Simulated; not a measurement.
# Zone-centre vibrations of TlBr

TlBr (space group Fm3̄m, No. 225); a = 6.418 Å. Zone-centre modes computed with LDA by linear response (a plane-wave cutoff of 844 eV and 6 × 6 × 6 k-points). Each line is drawn with a width of 4 cm⁻¹, chosen for the plot; the lines are those of transverse modes, and the longitudinal ones of polar modes lie higher.

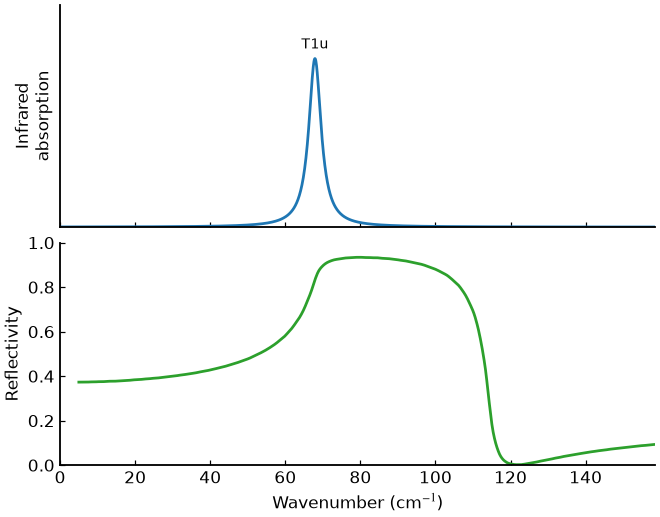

With two atoms in the primitive cell there are 3 optical modes. The two transverse ones lie at 67.9 cm⁻¹; the longitudinal one is lifted by its electric field. The crystal has a centre of inversion, so no mode shows in both spectra. The vibrations raise the dielectric constant from 6.00 (electrons alone) to 17.02. By the Lyddane–Sachs–Teller relation the longitudinal partner of the single infrared mode then lies at 114 cm⁻¹. More than 80 % of the light is reflected from about 65 to 105 cm⁻¹: the reststrahlen band. The reflectivity treats each mode as an oscillator whose damping is assumed to be 2 % of its frequency.

This is not the usual form of TlBr, which has the space group Pm3̄m.

Run time: 1.9 min on 2 threads of AMD EPYC 9R14 (Zen 4), shared host (DFPT phonons and Raman tensors, LDA, TlBr, 2 atoms, k-mesh 6×6×6, cutoff 843.6 eV).
